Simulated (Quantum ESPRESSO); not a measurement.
# Near-edge structure at the Cl K edge of RbCl (Pm-3m), part 4 of 4

Aim: the near-edge shape at the Cl K edge of RbCl (Pm-3m), and what the core hole does to it.

Quantum ESPRESSO 7.5; X-ray absorption near-edge structure, plane-wave PAW LDA, one-electron final states by a Lanczos continued fraction.

So far. Step 8 (Spectrum with FCH, Cl atom 2): The hole costs E(hole) − E(ground) = 2818.85 eV, and the lowest empty level of the hole cell lies at 8.67 eV, which puts the zero at 2827.52 eV. One term is added: -17.80 eV, since the hole is spin-paired here and a spin-polarised one costs that much less in the free atom (computed apart). The photon energy is then 2809.72 eV.

### Step 15. Spectrum with FCH, Cl atom 2

Changed against the first core-hole run: supercell atoms from 8 to 2.

The input, xspectra.in:

```
&input_xspectra
   calculation='xanes_dipole', edge='K'
   prefix='x', outdir='tmp', xiabs=2, xe0=4.6235
   xonly_plot=.false., x_save_file='xanes.sav'
   xniter=3000, xcheck_conv=20, xerror=0.005
   xcoordcrys=.false., xepsilon(1)=1, xepsilon(2)=0, xepsilon(3)=0
/
&plot
   xnepoint=413, xemin=-10, xemax=45, terminator=.true., cut_occ_states=.true.
   xgamma=0.4
/
&pseudos
   filecore='../Cl.wfc'
/
&cut_occ
   cut_desmooth=0.1, cut_stepl=0.05, cut_stepu=0.05, cut_ierror=1e-5
/
6 6 6 0 0 0
```

Run with:

```
> OMP_NUM_THREADS=1 mpirun --oversubscribe --bind-to none -np 4 xspectra.x -nk 4 -in xspectra.in > xspectra.out
```

Output:

```text
     [... banner and references ...]
Reading input_file

     calculation: xanes_dipole

     xepsilon  [cartesian coordinates]:   1.000000   0.000000   0.000000

     xonly_plot: FALSE
        => complete calculation: Lanczos + spectrum plot

     filecore (core-wavefunction file): ../Cl.wfc

     main plot parameters:
        cut_occ_states: TRUE
        gamma_mode:  constant
        -> using xgamma [eV]:  0.40
        xemin [eV]: -10.00
        xemax [eV]:  45.00
        xnepoint:  413
        xe0 [eV]:   4.623500 (energy zero read in input file)

[...]
Results of STEP 1 successfully written in x_save_file
     x_save_file name:
     ->  xanes.sav
     x_save_file version:  2

     ... End STEP 1 ...

     ... Begin STEP 2 ...

     The spectrum is calculated using the following parameters:
        xe0 [eV]:    4.6235
        the occupied states are elimintate from the spectrum
        xemin [eV]: -10.00
        xemax [eV]:  45.00
        xnepoint:  413
        constant broadening parameter [eV]:    0.400
        Core level energy [eV]:  -2822.
         (from electron binding energy of neutral atoms in X-ray data booklet)

     Cross-section successfully written in xanes.dat

     ... End STEP 2 ...

                                END JOB XSpectra
```

Wall time 6.3 s (4 MPI ranks of AMD EPYC 9R45, shared host); peak memory 0.08 GiB.

These settings depart from the first run's and aren't meant as converged.

Against the first run the r.m.s. difference is 18 %. The highest intensity below 16 eV goes from 4.8 eV (1.89) to 5.2 eV (2.21).

| E (eV) | first run | this run |
| --- | --- | --- |
| -2.0 | 0.05 | 0.04 |
| -0.5 | 0.09 | 0.08 |
| 1.0 | 0.35 | 0.28 |
| 2.5 | 1.31 | 1.17 |
| 4.0 | 1.63 | 1.51 |
| 5.5 | 1.70 | 2.09 |
| 7.0 | 0.80 | 0.84 |
| 8.5 | 0.53 | 0.50 |
| 10.0 | 0.82 | 0.89 |
| 11.5 | 0.50 | 0.80 |
| 13.0 | 0.83 | 0.68 |
| 14.5 | 0.92 | 0.87 |
| 16.0 | 0.99 | 0.97 |
| 17.5 | 1.40 | 1.39 |
| 19.0 | 1.34 | 1.20 |
| 20.5 | 1.05 | 1.27 |
| 22.0 | 0.56 | 0.78 |
| 23.5 | 0.83 | 0.93 |
| 25.0 | 1.25 | 1.28 |
| 26.5 | 1.29 | 1.25 |
| 28.0 | 0.87 | 0.75 |
| 29.5 | 1.12 | 1.09 |
| 31.0 | 0.72 | 0.82 |

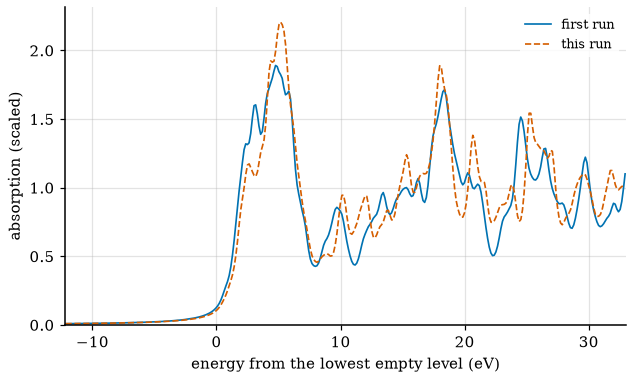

This run beside the first core-hole run.

### Step 16. What the core hole does

Both curves are counted from their own zero, so only the shift of weight within the empty states shows.

| E (eV) | no hole | FCH |
| --- | --- | --- |
| -2.0 | 0.04 | 0.05 |
| -1.0 | 0.06 | 0.07 |
| 0.0 | 0.11 | 0.13 |
| 1.0 | 0.34 | 0.35 |
| 2.0 | 0.82 | 1.11 |
| 3.0 | 1.05 | 1.58 |
| 4.0 | 1.42 | 1.63 |
| 5.0 | 2.58 | 1.85 |
| 6.0 | 1.71 | 1.61 |
| 7.0 | 1.00 | 0.80 |
| 8.0 | 0.55 | 0.43 |
| 9.0 | 0.62 | 0.65 |
| 10.0 | 0.95 | 0.82 |
| 11.0 | 0.60 | 0.45 |
| 12.0 | 0.81 | 0.67 |
| 13.0 | 0.72 | 0.83 |
| 14.0 | 0.71 | 0.81 |
| 15.0 | 0.92 | 0.98 |
| 16.0 | 0.95 | 0.99 |
| 17.0 | 0.93 | 0.99 |
| 18.0 | 1.20 | 1.59 |
| 19.0 | 1.31 | 1.34 |
| 20.0 | 1.13 | 1.04 |
| 21.0 | 0.82 | 1.02 |
| 22.0 | 0.93 | 0.56 |
| 23.0 | 0.98 | 0.73 |
| 24.0 | 0.68 | 1.04 |
| 25.0 | 0.87 | 1.25 |
| 26.0 | 1.32 | 1.11 |
| 27.0 | 1.12 | 1.02 |
| 28.0 | 0.87 | 0.87 |
| 29.0 | 0.92 | 0.81 |
| 30.0 | 0.95 | 1.08 |
| 31.0 | 0.93 | 0.72 |
| 32.0 | 0.95 | 0.89 |

With each curve scaled to its own mean, the area from −2 to 6 eV with the hole is 7.4 against 7.4, and the centre of weight from −1 to 20 eV moves by +0.2 eV (first and strongest maxima below 20 eV: 5.0 eV (2.59), 15.6 eV (1.07) and 18.4 eV (1.46) without the hole, 3.2 eV (1.60), 4.8 eV (1.89) and 18.4 eV (1.71) with it); the shape changes all the same, by 23 % r.m.s.

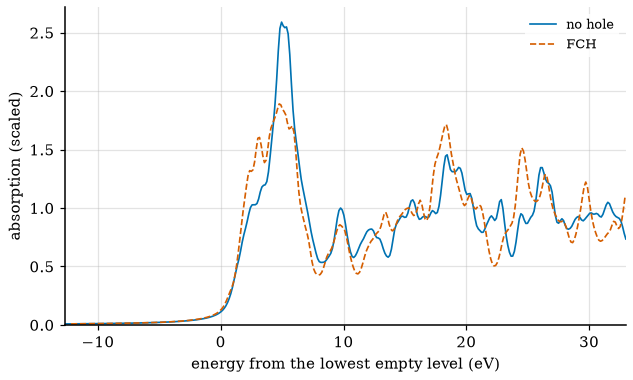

The Cl K edge with and without the core hole, each from its own zero; the highest intensity below 16 eV lies at 4.8 eV with the hole.

### Step 17. Summary of results

- absorber and edge: Cl K, atom 2 of the ground-state input (counted from 1)
- surroundings: 8 Rb at 3.24 Å (cubic, site symmetry m-3m)
- highest intensity below 16 eV: 4.8 eV above the zero, height 1.89
- photon energy of the zero, with the added terms: 2809.7 eV (raw 2827.5 eV; LDA puts this hole about 10 eV below PBE, itself good to a few eV)

**Reading.** The Cl K edge of atom 2, with 8 Rb at 3.24 Å (cubic, site symmetry m-3m), has its highest intensity of the first 16 eV at 4.8 eV above the zero, near 2814 eV in photon energy (LDA puts this hole about 10 eV below PBE, itself good to a few eV), 1.9 times the mean level of the first 20 eV (Lorentzian half width 0.4 eV). With each curve scaled to its own mean, the area from −2 to 6 eV with the hole is 7.4 against 7.4, and the centre of weight from −1 to 20 eV moves by +0.2 eV (first and strongest maxima below 20 eV: 5.0 eV (2.59), 15.6 eV (1.07) and 18.4 eV (1.46) without the hole, 3.2 eV (1.60), 4.8 eV (1.89) and 18.4 eV (1.71) with it); the shape changes all the same, by 23 % r.m.s. Changing the core hole to XCH alters the shape by 3 % r.m.s., so the result is insensitive to this choice. A cell with holes 3.7 Å apart changes the curve by 18 % r.m.s. (17 % after the best shift). Lifetime broadening is put in by hand, and intensities beyond about 20 eV depend on it and on the partial waves; weight that the partial waves miss at high energy is lost. The structure is a published determination, not relaxed.

[Banner, clock and machine lines of the logs are left out without a mark of their own.]

[Logs are printed without paths, hosts, clocks, repeated set-up lines and the standing remarks that a program may print on its own settings, such as how far it seeks lower states.]

[Hosts, paths, dates, database ids (printed as entryN), source tags and the programs' standing remarks are cut or masked in the printed files.]

[Lists of maxima count a maximum above −3 eV only where it reaches 4 % of the highest in the window and stands out from its surroundings by 2 % of it (1.5 % where it reaches 55 %); shoulders and weaker maxima are passed over, and of the rest the first, up to two pre-edge ones and the few strongest are named.]
